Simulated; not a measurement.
# Band structure of TiO₂

Rutile (TiO₂) (space group P4₂/mnm, No. 136), with a = 4.592 Å and c = 2.957 Å. The bands below were calculated with the PBEsol functional (a plane-wave cutoff of 420 eV and 6 × 6 × 10 k-points). Dots are the computed points. Zero is the top of the valence band.

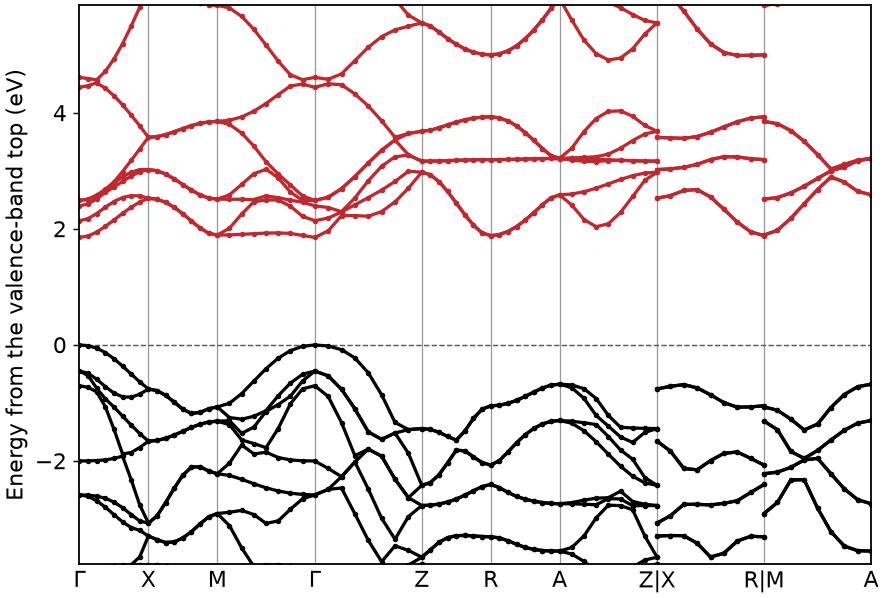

Both band edges lie at Γ on this path. The gap is 1.85 eV and direct on this path, to within 0.01 eV. PBEsol as a rule gives too small a gap, so the measured one is probably larger.

| point | highest filled (eV) | lowest empty (eV) | difference (eV) |
| --- | --- | --- | --- |
| Γ | 0.00 | 1.85 | 1.85 |
| X | −0.76 | 2.53 | 3.29 |
| M | −1.07 | 1.89 | 2.96 |
| Z | −1.44 | 2.98 | 4.42 |
| R | −1.05 | 1.89 | 2.93 |
| A | −0.68 | 2.59 | 3.26 |

Wall times of the underlying runs (PBEsol, TiO2, 6 atoms, k-mesh 6×6×10, cutoff 420 eV), all on 4 threads of Arm Neoverse V2, shared host:

| run | dense mesh | wall time |
| --- | --- | --- |
| relaxation of atoms | – | 4.7 s |
| SCF, dense-mesh levels and bands, from a saved state | 12×12×16 | 5.2 s |
